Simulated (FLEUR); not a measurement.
# GdTe: which magnetic order is lowest, part 2 of 3

Aim: find out whether GdTe carries moments, and which collinear order costs least.

FLEUR MaX-R8.1; PBE with U = 6.7 eV, J = 0.7 eV on Gd f; all-electron FLAPW, Dirac cores, scalar-relativistic bands.

So far, largest spin moment in the muffin-tin sphere (μB): step 2 (run 1 (ferro +)) 7.18.

### 3. Start 2: antiferro q=(0,0,1/2) +-

Another pattern of signs weighs the neighbour shells otherwise.

This order needs a doubled cell of 4 atoms. The mesh is halved along the doubled vector, so that both cells sample the same points. The k list default-1 (kpts.xml, not shown) is a Γ-centred 6×6×3 mesh.

inp.xml

```
<?xml version="1.0" encoding="UTF-8" standalone="no"?>
<fleurInput fleurInputVersion="0.39">
   <comment>
      GdTe
   </comment>
   <calculationSetup>
      <cutoffs Kmax="3.6" Gmax="12.6" GmaxXC="12.6" numbands="0"/>
      <scfLoop itmax="130" minDistance="0.0001" maxIterBroyd="15" imix="Anderson" alpha="0.05" precondParam="0.7" spinf="2.0" sdNocoIR="T"/>
      <coreElectrons ctail="T" frcor="F" kcrel="0" coretail_lmax="0"/>
      <xcFunctional name="pbe" relativisticCorrections="F"/>
      <magnetism jspins="2"/>
      <soc l_soc="F" theta="0.0" phi="0.0" spav="F"/>
      <expertModes spex="0" secvar="F"/>
      <geometryOptimization l_f="F" forcealpha="1.0" forcemix="BFGS" epsdisp="0.00001" epsforce="0.00001"/>
      <ldaU l_linMix="F" mixParam="0.05" spinf="1.0"/>
   </calculationSetup>
   <cell>
      <bzIntegration valenceElectrons="68.0" mode="hist" fermiSmearingEnergy="0.00110248">
         <kPointListSelection listName="default-1"/>
         <xi:include xmlns:xi="http://www.w3.org/2001/XInclude" href="kpts.xml"> </xi:include>
      </bzIntegration>
      <xi:include xmlns:xi="http://www.w3.org/2001/XInclude" href="sym.xml"> </xi:include>
      <bulkLattice scale="1.0">
         <bravaisMatrix>
            <row-1>    0.0000000000000000     5.8825827481224611     5.8825827481224611</row-1>
            <row-2>    5.8825827481224611     0.0000000000000000     5.8825827481224611</row-2>
            <row-3>   11.7651654962449221    11.7651654962449221     0.0000000000000000</row-3>
         </bravaisMatrix>
      </bulkLattice>
   </cell>
   <atomSpecies>
      <species name="Gadolinium7.000" element="Gd" atomicNumber="64">
         <mtSphere radius="2.8" gridPoints="925" logIncrement="0.014"/>
         <atomicCutoffs lmax="10" lnonsphr="8"/>
         <electronConfig flipSpins="F">
            <coreConfig>(1s1/2) (2s1/2) (2p1/2) (2p3/2) (3s1/2) (3p1/2) (3p3/2) (4s1/2) (3d3/2) (3d5/2) (4p1/2) (4p3/2) (4d3/2) (4d5/2)</coreConfig>
            <valenceConfig>(5s1/2) (5p1/2) (5p3/2) (6s1/2) (4f5/2) (4f7/2) (5d3/2) (5d5/2)</valenceConfig>
            <stateOccupation state="(4f5/2)" spinUp="2.5" spinDown="0.5"/>
            <stateOccupation state="(4f7/2)" spinUp="4.0" spinDown="0.0"/>
            <stateOccupation state="(5d3/2)" spinUp="0.4" spinDown="0.0"/>
            <stateOccupation state="(5d5/2)" spinUp="0.6" spinDown="0.0"/>
         </electronConfig>
         <energyParameters s="6" p="6" d="5" f="4"/>
         <ldaU l="3" U="6.7" J="0.7" l_amf="F"/>
         <lo type="SCLO" l="0" n="5" eDeriv="0"/>
         <lo type="SCLO" l="1" n="5" eDeriv="0"/>
      </species>
      <species name="Gadolinium-7.000" element="Gd" atomicNumber="64">
         <mtSphere radius="2.8" gridPoints="925" logIncrement="0.014"/>
         <atomicCutoffs lmax="10" lnonsphr="8"/>
         <electronConfig flipSpins="F">
            <coreConfig>(1s1/2) (2s1/2) (2p1/2) (2p3/2) (3s1/2) (3p1/2) (3p3/2) (4s1/2) (3d3/2) (3d5/2) (4p1/2) (4p3/2) (4d3/2) (4d5/2)</coreConfig>
            <valenceConfig>(5s1/2) (5p1/2) (5p3/2) (6s1/2) (4f5/2) (4f7/2) (5d3/2) (5d5/2)</valenceConfig>
            <stateOccupation state="(4f5/2)" spinUp="0.5" spinDown="2.5"/>
            <stateOccupation state="(4f7/2)" spinUp="0.0" spinDown="4.0"/>
            <stateOccupation state="(5d3/2)" spinUp="0.0" spinDown="0.4"/>
            <stateOccupation state="(5d5/2)" spinUp="0.0" spinDown="0.6"/>
         </electronConfig>
         <energyParameters s="6" p="6" d="5" f="4"/>
         <ldaU l="3" U="6.7" J="0.7" l_amf="F"/>
         <lo type="SCLO" l="0" n="5" eDeriv="0"/>
         <lo type="SCLO" l="1" n="5" eDeriv="0"/>
      </species>
      <species name="Tellurium (Te)" element="Te" atomicNumber="52">
         <mtSphere radius="2.8" gridPoints="925" logIncrement="0.014"/>
         <atomicCutoffs lmax="10" lnonsphr="8"/>
         <electronConfig flipSpins="F">
            <coreConfig>(1s1/2) (2s1/2) (2p1/2) (2p3/2) (3s1/2) (3p1/2) (3p3/2) (4s1/2) (3d3/2) (3d5/2) (4p1/2) (4p3/2)</coreConfig>
            <valenceConfig>(5s1/2) (4d3/2) (4d5/2) (5p1/2) (5p3/2)</valenceConfig>
            <stateOccupation state="(5p1/2)" spinUp="0.666667" spinDown="0.666667"/>
            <stateOccupation state="(5p3/2)" spinUp="1.333333" spinDown="1.333333"/>
         </electronConfig>
         <energyParameters s="5" p="5" d="5" f="4"/>
         <lo type="SCLO" l="2" n="4" eDeriv="0"/>
      </species>
   </atomSpecies>
   <atomGroups>
      <atomGroup species="Gadolinium7.000">
         <relPos label="                   1">.0000000000 .0000000000 .0000000000</relPos>
         <force calculate="T" relaxXYZ="TTT"/>
      </atomGroup>
      <atomGroup species="Gadolinium-7.000">
         <relPos label="                   2">.0000000000 .0000000000 1.000/2.000</relPos>
         <force calculate="T" relaxXYZ="TTT"/>
      </atomGroup>
      <atomGroup species="Tellurium (Te)">
         <relPos label="                   3">1.000/2.000 1.000/2.000 1.000/4.000</relPos>
         <relPos label="                   4">1.000/2.000 1.000/2.000 -1.000/4.000</relPos>
         <force calculate="T" relaxXYZ="TTT"/>
      </atomGroup>
   </atomGroups>
   <output dos="F" band="F" slice="F">
      <bandDOS minEnergy="-.5*Htr" maxEnergy="0.5*Htr" sigma="0.015" storeEVData="T"/>
      <plotting iplot="0" polar="F">
         <plot TwoD="T" vec1="  1.0  0.0  0.0" vec2="  0.0  1.0  0.0" vec3="  0.0  0.0  1.0" zero="  0.0  0.0  0.0" file="plot"/>
      </plotting>
      <moessbauerParams electricFieldGradient="F" isomerShift="F" coreHyperfine="F" valenceHyperfine="F"/>
   </output>
</fleurInput>
```

crystal.txt

```
GdTe
&input film=F cartesian=F /
0.00000000000  3.11292873160  3.11292873160
3.11292873160  0.00000000000  3.11292873160
6.22585746320  6.22585746320  0.00000000000
1.8897261246
1.0 1.0 1.0

4
64 0.00000000000  0.00000000000  0.00000000000 : 7.000
64 0.00000000000  0.00000000000  0.50000000000 : -7.000
52 0.50000000000  0.50000000000  0.25000000000
52 0.50000000000  0.50000000000  0.75000000000

&kpt div1=6 div2=6 div3=3 gamma=T /
```

Command:

```
> OMP_NUM_THREADS=1 inpgen -f crystal.txt > inpgen.log  # inp.xml is then edited as shown
> OMP_NUM_THREADS=1 mpirun -n 4 fleur_MPI > fleur.log
```

The program printed:

```text
[banner, memory and clock lines left out]
Welcome to FLEUR        (www.flapw.de)
      MaX-Release 8.1          (www.max-centre.eu)

 ========== k-point set info ==========
 Selected k-point list: default-1
 k-point list type: mesh
 0 x 0 x 0
 Number of k points: 36

 ------------Calculation Setup---------------------------
 Number of PE/node        :            4
 Number of OMP-threads    :            1
 k-points in parallel     :            4
 pe's per k-point         :            1
 No of k-point loops      :            9
 Eigenvalue solver        :       lapack
 Number of basis functions:          703
 Approximate size of matrices (H+S) per k-point:         0.007 GB
 Iteration:     1   Distance:      20.41744294 me/bohr^3
 Iteration:     2   Distance:      19.47267977 me/bohr^3
 Iteration:     3   Distance:       1.99114537 me/bohr^3
 Iteration:     4   Distance:       0.49577923 me/bohr^3
 Iteration:     5   Distance:       0.37337606 me/bohr^3
 Iteration:     6   Distance:       0.09306534 me/bohr^3
 Iteration:     7   Distance:       0.08629260 me/bohr^3
 Iteration:     8   Distance:       0.03204392 me/bohr^3
 Iteration:     9   Distance:       0.01131793 me/bohr^3
 Iteration:    10   Distance:       0.00618961 me/bohr^3
 Iteration:    11   Distance:       0.00143398 me/bohr^3
 Iteration:    12   Distance:       0.00154522 me/bohr^3
 Iteration:    13   Distance:       0.00033195 me/bohr^3
 Iteration:    14   Distance:       0.00004518 me/bohr^3

 ********************************************************************
 Run finished successfully
 Stop message:
   all done
 ********************************************************************

--- out.xml (last complete iteration) ---
<iteration numberForCurrentRun="   14" overallNumber="   14">
         [... left out ...]
         <bandgap value="0.0000115152" units="eV"/>
         <sumValenceSingleParticleEnergies value="-29.3112146424" units="Htr"/>
         <FermiEnergy value="0.3439286475" units="Htr"/>
         <valenceDensity>
            <mtCharges spin="1">
               <mtCharge atomType="1" total="11.6111295" s="1.0678778" p="2.9849935" d="0.5785180" f="6.9771666"/>
               <mtCharge atomType="2" total="4.3752992" s="1.0529688" p="2.9576393" d="0.3209964" f="0.0410439"/>
               <mtCharge atomType="3" total="7.3717303" s="0.8077096" p="1.5159864" d="5.0395425" f="0.0066650"/>
            </mtCharges>
            <mtCharges spin="2">
               <mtCharge atomType="1" total="4.3752990" s="1.0529688" p="2.9576393" d="0.3209963" f="0.0410439"/>
               <mtCharge atomType="2" total="11.6111295" s="1.0678778" p="2.9849935" d="0.5785179" f="6.9771666"/>
               <mtCharge atomType="3" total="7.3717302" s="0.8077096" p="1.5159863" d="5.0395424" f="0.0066650"/>
            </mtCharges>
            <spinDependentCharge spin="1" total="34.0000003" interstitial="3.2701111" mtSpheres="30.7298893"/>
            <spinDependentCharge spin="2" total="33.9999997" interstitial="3.2701107" mtSpheres="30.7298889"/>
            <totalCharge value="68.0000000000"/>
         </valenceDensity>
         [... left out ...]
         <magneticMomentsInMTSpheres units="muBohr">
            <globalMagMoment atomType="1" vec="0.00000   0.00000   7.23583"/>
            <localMagMoment atomType="1" vec="0.00000   0.00000   7.23583"/>
            <globalMagMoment atomType="2" vec="0.00000   0.00000  -7.23583"/>
            <localMagMoment atomType="2" vec="0.00000   0.00000  -7.23583"/>
            <globalMagMoment atomType="3" vec="0.00000   0.00000   0.00000"/>
            <localMagMoment atomType="3" vec="0.00000   0.00000   0.00000"/>
         </magneticMomentsInMTSpheres>
         [... left out ...]
         <totalEnergy value="   -36155.1231677280" units="Htr">
            <sumOfEigenvalues value="   -22136.7277948898">
               <coreElectrons value="-22107.4165802474"/>
               <valenceElectrons value="-29.3112146424"/>
            </sumOfEigenvalues>
            <densityCoulombPotentialIntegral value="-60001.2815359206"/>
            <densityEffectivePotentialIntegral value="-61116.0696294666"/>
            <chargeDenXCDenIntegral value="-853.3362602292"/>
            <FockExchangeEnergyValence value="0.0000000000"/>
            <FockExchangeEnergyCore value="0.0000000000"/>
         [... left out ...]
            <dftUCorrection value="-1.5334860226"/>
            <tkbTimesEntropy value="0.0001523552"/>
            <freeEnergy value="-36155.1233200832"/>
            <extrapolationTo0K value="-36155.1232439056"/>
         </totalEnergy>
         [... left out ...]
         <ldaUDensityMatrixConvergence>
            <distance spin="1" distance="0.000001"/>
            <distance spin="2" distance="0.000001"/>
         </ldaUDensityMatrixConvergence>
         <densityConvergence units="me/bohr^3">
            <chargeDensity spin="1" distance="0.0000300366"/>
            <chargeDensity spin="2" distance="0.0000303062"/>
            <overallChargeDensity distance="0.0000451798"/>
            <spinDensity distance="0.0000400014"/>
         </densityConvergence>
      </iteration>
```

Elapsed: 52 s, on 4 MPI ranks of Intel Xeon 6975P-C (Granite Rapids), shared host; peak memory 0.55 GiB; 3.5 min of CPU time.

Spin moment in the muffin-tin sphere by atom:

| atom | spin moment in the muffin-tin sphere (μB) |
| --- | --- |
| Gd1 | 7.24 |
| Gd2 | -7.24 |
| Te3 | 0.00 |
| Te4 | 0.00 |

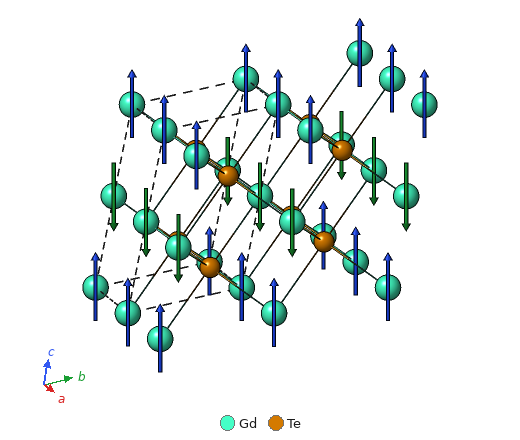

Spin moment in the muffin-tin sphere as arrows, the longest 7.24 μB. Up and down stand for the sign. Arrows give size and sign along the axis of quantisation, drawn up and down the page. The two directions have two colours. Bonds to atoms that aren't drawn are left out. 2×2×1 cells are drawn. Some periodic images of atoms are drawn too.

This step gave:

```
free energy                                                       : -983831.0254 eV
program's band gap on this mesh (in a metal only a level spacing) : 1.15e-5 eV
magnetization                                                     : 0 μB
final state                                                       : antiferromagnetic
```

It lies 29.3 meV a seeded atom under the first start, and its largest moment is 7.24 μB against 7.18 μB.

### 4. Run 3 (antiferro q=(0,1/2,1/2) +-)

Reversing part of the moments tests the sign of the couplings between them.

This order needs a doubled cell of 4 atoms. The mesh is halved along the doubled vector, so that both cells sample the same points. The k list default-1 (kpts.xml, not shown) is a Γ-centred 6×3×6 mesh.

inp.xml, as its differences from that of step 3:

```diff
@@ -25,4 +25,4 @@
             <row-1>    0.0000000000000000     5.8825827481224611     5.8825827481224611</row-1>
-            <row-2>    5.8825827481224611     0.0000000000000000     5.8825827481224611</row-2>
-            <row-3>   11.7651654962449221    11.7651654962449221     0.0000000000000000</row-3>
+            <row-2>   11.7651654962449221     0.0000000000000000    11.7651654962449221</row-2>
+            <row-3>   11.7651654962449221     5.8825827481224611     5.8825827481224611</row-3>
          </bravaisMatrix>
@@ -82,3 +82,3 @@
       <atomGroup species="Gadolinium-7.000">
-         <relPos label="                   2">.0000000000 .0000000000 1.000/2.000</relPos>
+         <relPos label="                   2">.0000000000 1.000/2.000 .0000000000</relPos>
          <force calculate="T" relaxXYZ="TTT"/>
@@ -86,4 +86,7 @@
       <atomGroup species="Tellurium (Te)">
-         <relPos label="                   3">1.000/2.000 1.000/2.000 1.000/4.000</relPos>
-         <relPos label="                   4">1.000/2.000 1.000/2.000 -1.000/4.000</relPos>
+         <relPos label="                   3">1.000/2.000 .0000000000 1.000/2.000</relPos>
+         <force calculate="T" relaxXYZ="TTT"/>
+      </atomGroup>
+      <atomGroup species="Tellurium (Te)">
+         <relPos label="                   4">1.000/2.000 1.000/2.000 1.000/2.000</relPos>
          <force calculate="T" relaxXYZ="TTT"/>
```

crystal.txt

```
GdTe
&input film=F cartesian=F /
0.00000000000  3.11292873160  3.11292873160
6.22585746320  0.00000000000  6.22585746320
6.22585746320  3.11292873160  3.11292873160
1.8897261246
1.0 1.0 1.0

4
64 0.00000000000  0.00000000000  0.00000000000 : 7.000
64 0.00000000000  0.50000000000  0.00000000000 : -7.000
52 0.50000000000  0.00000000000  0.50000000000
52 0.50000000000  0.50000000000  0.50000000000

&kpt div1=6 div2=3 div3=6 gamma=T /
```

The program printed:

```text
[banner, memory and clock lines left out]
Welcome to FLEUR        (www.flapw.de)
      MaX-Release 8.1          (www.max-centre.eu)

 ========== k-point set info ==========
 Selected k-point list: default-1
 k-point list type: mesh
 0 x 0 x 0
 Number of k points: 36

 [... set-up left out ...]
 Iteration:     1   Distance:      20.36188956 me/bohr^3
 Iteration:     2   Distance:      19.42241204 me/bohr^3
 Iteration:     3   Distance:       2.08243939 me/bohr^3
 Iteration:     4   Distance:       0.57727143 me/bohr^3
 Iteration:     5   Distance:       0.38306915 me/bohr^3
[...]
[... left out ...]
            <freeEnergy value="-36155.1213343775"/>
            <extrapolationTo0K value="-36155.1212554415"/>
         </totalEnergy>
         [... left out ...]
         <ldaUDensityMatrixConvergence>
            <distance spin="1" distance="0.000001"/>
            <distance spin="2" distance="0.000001"/>
         </ldaUDensityMatrixConvergence>
         <densityConvergence units="me/bohr^3">
            <chargeDensity spin="1" distance="0.0000359007"/>
            <chargeDensity spin="2" distance="0.0000359007"/>
            <overallChargeDensity distance="0.0000444738"/>
            <spinDensity distance="0.0000563695"/>
         </densityConvergence>
      </iteration>
```

Wall time 63 s (4 MPI ranks); peak memory 0.59 GiB; 4.1 min of CPU time.

Spin moment in the muffin-tin sphere by atom:

| atom | spin moment in the muffin-tin sphere (μB) |
| --- | --- |
| Gd1 | 7.15 |
| Gd2 | -7.15 |
| Te3 | 0.01 |
| Te4 | -0.01 |

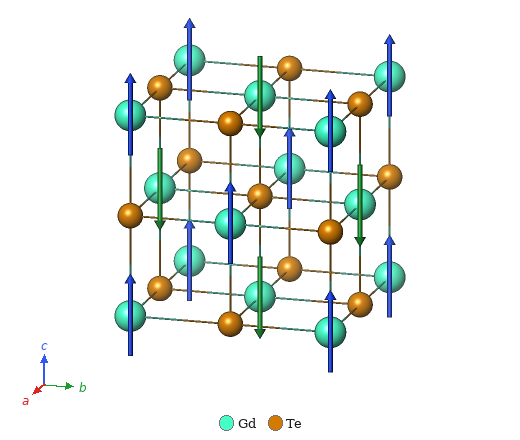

Spin moment in the muffin-tin sphere as arrows, the longest 7.15 μB. Up and down stand for the sign. Arrows give size and sign along the axis of quantisation, drawn up and down the page. The two directions have two colours. Some periodic images of atoms are drawn too.

Numbers from this step:

```
free energy                                                       : -983830.9714 eV
program's band gap on this mesh (in a metal only a level spacing) : 0 eV
magnetization                                                     : 0 μB
final state                                                       : antiferromagnetic
```

It lies 2.24 meV a seeded atom under the first start, and its largest moment is 7.15 μB against 7.18 μB.

[end of part 2 of 3]

[Logs and program files are shortened in this print: banners, set-up blocks, solver, clock and traceback lines can be left out without a mark of their own.]

[Logs are printed without paths, hosts, clocks, repeated set-up lines and the standing remarks that a program may print on its own settings, such as how far it seeks lower states.]

[Hosts, paths, dates, database ids (printed as entryN), source tags and the programs' standing remarks are cut or masked in the printed files.]

[Where a cell is said to come from a database of computed structures, the database is the Materials Project.]
